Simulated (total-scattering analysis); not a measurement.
# Glassy 87SiO₂–13Nd₂O₃ (mol %): structure factor

597 atoms of glassy 87SiO₂–13Nd₂O₃ (mol %) at 300 K were simulated by classical molecular dynamics, Morse and Coulomb pair potential with partial charges (Pedone, Malavasi, Menziani, Cormack and Segre, J. Phys. Chem. B 110, 11780 (2006)). The density is 3.39 g/cm³. All curves are averages over 8.0 ps. How it was made: 597 atoms placed at random at 3.26 g/cm³, melted at 4000 K for 8 ps, cooled at 100 K/ps. So fast a quench leaves no time for crystals.

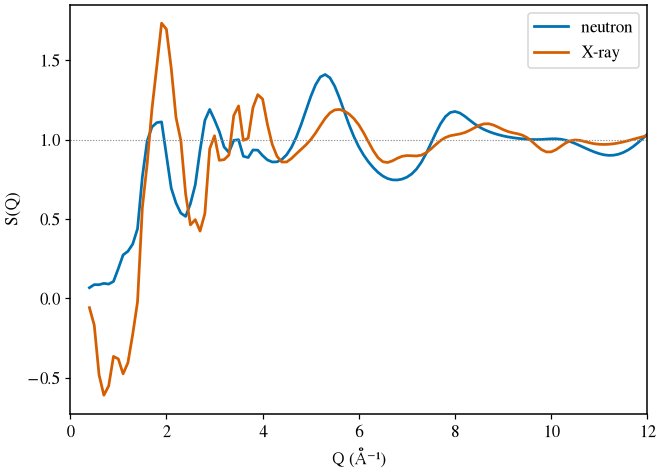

The X-ray curve is highest at Q = 1.92 Å⁻¹ (S ≈ 1.7), the neutron curve at 5.29 Å⁻¹ (S ≈ 1.4). The two differ because they weigh the pairs of atoms differently: Nd–Si counts for 19 % with X-rays (at Q = 0, by the numbers of electrons) and 5 % with neutrons, O–O for 14 % and 47 %. The first clear peak of the X-ray curve, at 1.92 Å⁻¹, stands for a repeat length of 2π/Q = 3.27 Å. Towards small Q the X-ray curve rises again, to −0.1 at 0.4 Å⁻¹. Seen by X-rays, the sample isn't even over distances of 16 Å and more, which a box of this size shows only roughly. S(Q) may fall below zero in this (Faber–Ziman) form, because a smooth part from the difference between the atoms, ⟨f²⟩ − ⟨f⟩², is taken off first.

Run time: 2.9 min on 1 thread of Intel Xeon Platinum 8259CL at 2.50GHz (Skylake/Cascade Lake), shared host (LAMMPS, dynamics of 36627 steps in all, Nd16Si53O130, 597 atoms).
